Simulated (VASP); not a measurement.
# Which axis? Three views of YNi₂B₂C

YNi₂B₂C (space group I4/mmm, No. 139); a = 3.521 Å and c = 9.501 Å. Cell and atoms were relaxed with LDA+U in VASP.

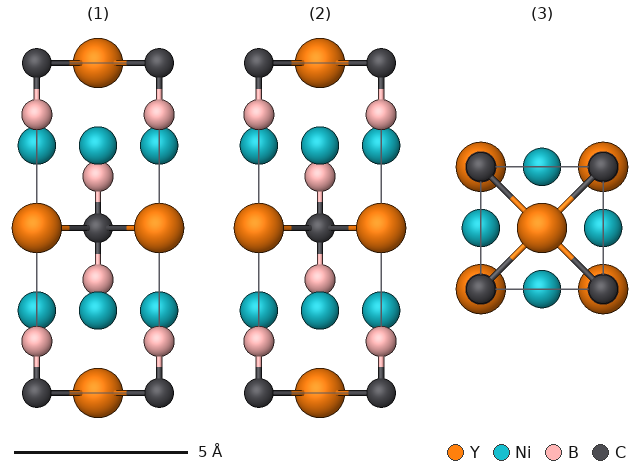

**Which panel looks down c?** Panel (3). Down c the outline of a tetragonal cell is a square, 3.52 Å on a side. The other two show rectangles of 3.52 by 9.50 Å.

Atoms that lie behind one another merge in such a view: the 33 balls drawn show at 21 places down a, 21 places down b and 9 places down c.

Run time: 2.5 min on 8 MPI ranks of Intel Xeon 6975P-C (Granite Rapids), shared host (VASP, cell relaxation, LDA+U, spin-polarised, YNi2B2C, 6 atoms, k-mesh 8×8×8, cutoff 520 eV).
